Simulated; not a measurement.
# ZrSc (P-6m2): displacement scan with seeded SCF runs, by script

The task is a displacement scan with seeded SCF runs, for ZrSc (P-6m2).

All numbers are computed with an electronic-structure code, driven from Python. Level of theory: DFT r2SCAN, plane waves, PAW.

## (1) The system

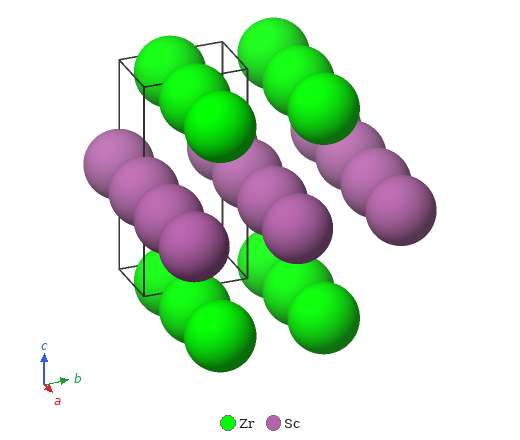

The starting structure, viewed slightly off an axis; zirconium green, scandium pink. 3×2×1 cells are drawn. Atoms on cell faces are repeated.

The script holds or builds the structure itself.

## (2) The script

Input file walk_zrsc.py:

```python
# -*- coding: utf-8 -*-
"""A displacement scan in ZrSc with warm starts."""

import dft as az
import numpy as np
from tabulate import tabulate


def main():
    crystal = (
        az.Lattice.of([3.28285, 0.0, 0.0], [-1.64142, 2.84303, 0.0], [0.0, 0.0, 5.15501])
        .atom("Zr", [2 / 3, 1 / 3, 0.0])
        .atom("Sc", [0.0, 0.0, 0.5])
    )

    start = np.array(crystal.resolved().sites[1].position)
    previous, rows = None, []
    for step in range(5):
        target = start + step * 0.015 * np.eye(3)[0]
        base = crystal.move(1, to=target).calculation()
        base = base.kpoints(7, 7, 4, center="gamma")
        base = base.basis(20 * az.Ha)
        base = base.scf(tolerance=1e-08)
        base = base.occupations("Marzari-Vanderbilt")
        base = base.functional(az.Functional.R2SCAN)
        base = base.forces()
        session = base.session()
        if previous is not None:
            session.seed_next_step(previous)
        previous = session.plan(retain="wavefunctions").execute()
        r = previous.report
        rows.append((step, r["lagrangian_ev"], float(np.linalg.norm(r["forces_ev_ang"][1])), r["n_iterations"], r["n_symmetry_ops"]))
    rows = [(row[0], 1000 * (row[1] - rows[0][1]), *row[2:]) for row in rows]
    print(tabulate(rows, headers=["step", "dE meV", "force on it eV/A", "iterations", "operations"], floatfmt=".4f", tablefmt="plain"))


if __name__ == "__main__":
    main()
```

## (3) The calls as engine input

The package turns the script's settings into the engine's input (first run):

```yaml
crystal:
  lattice:
    - [3.28285, 0.0, 0.0]
    - [-1.64142, 2.84303, 0.0]
    - [0.0, 0.0, 5.15501]
  atoms:
    - { symbol: Zr, position: [0.6666666666666666, 0.3333333333333333, 0.0] }
    - { symbol: Sc, position: [0.0, 0.0, 0.5] }
basis:
  ecutwfc: 544.22772491976
kpoints:
  mp_grid:
    grid: [7, 7, 4]
    shift: [0.0, 0.0, 0.0]
hamiltonian:
  xc: r2scan
scf:
  convergence:
    dr2_threshold: 1.0e-08
  occupations:
    method: cold
output:
  forces: true
```

## (4) Launch

The run is started by

```console
$ python walk_zrsc.py
```

The program printed:

```text
  step    dE meV    force on it eV/A    iterations    operations
     0    0.0000              0.0000            10            12
     1    2.1688              0.0883             8             2
     2    8.7049              0.1768             7             2
     3   19.4593              0.2581             7             2
     4   33.8883              0.3256             8             2
```

It took 80 s on 1 thread of Arm Neoverse V2, shared host; peak memory 0.57 GiB.

## (5) Inputs of later runs

The engine's inputs for some of the other runs:

Run 2, against run 1:

```diff
@@ -8 +8 @@
-    - { symbol: Sc, position: [0.0, 0.0, 0.5] }
+    - { symbol: Sc, position: [0.015, 0.0, 0.5] }
```

Run 4, against run 1:

```diff
@@ -8 +8 @@
-    - { symbol: Sc, position: [0.0, 0.0, 0.5] }
+    - { symbol: Sc, position: [0.045, 0.0, 0.5] }
```

Run 5, against run 1:

```diff
@@ -8 +8 @@
-    - { symbol: Sc, position: [0.0, 0.0, 0.5] }
+    - { symbol: Sc, position: [0.06, 0.0, 0.5] }
```

Lines on the test bed's own set-up are left out of the output.

A comment line of the script is reworded here; the code is as run.

## (6) The runs side by side

One row for each of the 5 runs:

| run | shift of atom 2 from run 1 (Å) | energy from run 1 (meV/atom) | SCF cycles | CPU time (s) |
| --- | --- | --- | --- | --- |
| 1 | 0.000 | 0.00 | 10 | 6.7 |
| 2 | 0.049 | 1.08 | 8 | 19 |
| 3 | 0.098 | 4.35 | 7 | 16 |
| 4 | 0.148 | 9.73 | 7 | 17 |
| 5 | 0.197 | 16.94 | 8 | 17 |

Energies are free energies F = E - TS of the smeared occupations. 

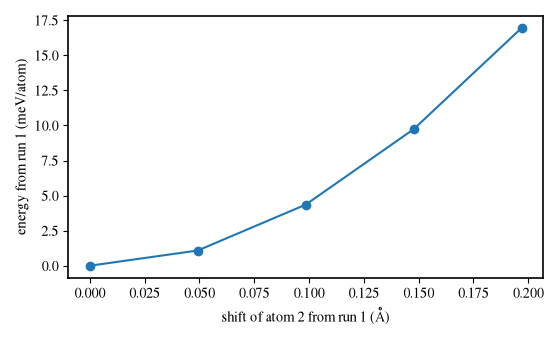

Energy against shift of atom 2 from run 1; lines join the points.

## (7) Summary of results

| quantity | value |
| --- | --- |
| runs compared | 5 |
| range of energy | 16.94 meV/atom |
| lowest point, shift of atom 2 from run 1 (Å) | 0.000 |

What this shows: The lowest point is at the first value of the scan; the highest lies 16.9 meV/atom above it. What to keep in mind:
- The mesh is modest for a metal, so energies can be off by several to tens of meV an atom and pressures by half a GPa or more; differences at equal mesh fare better.
- This cell is a computed structure, which may not be the phase found in nature.
- The first step keeps the crystal's symmetry; the moved atom lowers it.
